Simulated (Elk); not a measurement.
# TlBr: which peaks come from the k-mesh?

TlBr, cubic, space group Pm3̄m (No. 221); a = 3.980 Å. Two runs with PBE in Elk differ in the mesh of k-points alone. The plot shows ε₂, with Lorentzian lines of 0.30 eV full width.

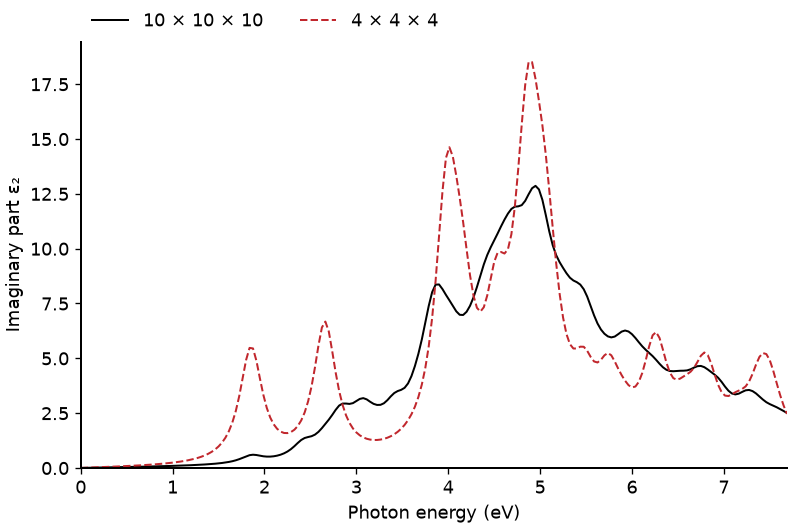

The two curves differ by up to 38 % of the tallest peak. The coarse mesh has peaks at 1.9, 2.7, 4.0 and 7.4 eV where the fine one gives less than two thirds of the height. With few points each transition shows as a line of its own, so such peaks belong largely to the sampling, not to the crystal. The dielectric constant ε∞ changes as well, from 7.49 to 6.47.

Unless a measurement is named, the values are calculated.

Wall times in the study that this comes from, which may hold more runs than are used here (Elk, PBE, LAPW, TlBr, 2 atoms), all on 4 threads of Arm Neoverse N1, shared host:

| run | k-mesh | wall time |
| --- | --- | --- |
| SCF | 4×4×4 | 9.2 s |
| independent-particle spectrum | 4×4×4 | 0.76 s |
| SCF | 10×10×10 | 15 s |
| independent-particle spectrum | 10×10×10 | 3.1 s |

Each time is that of one step. Some steps read the files of earlier runs, which need not all be listed here.
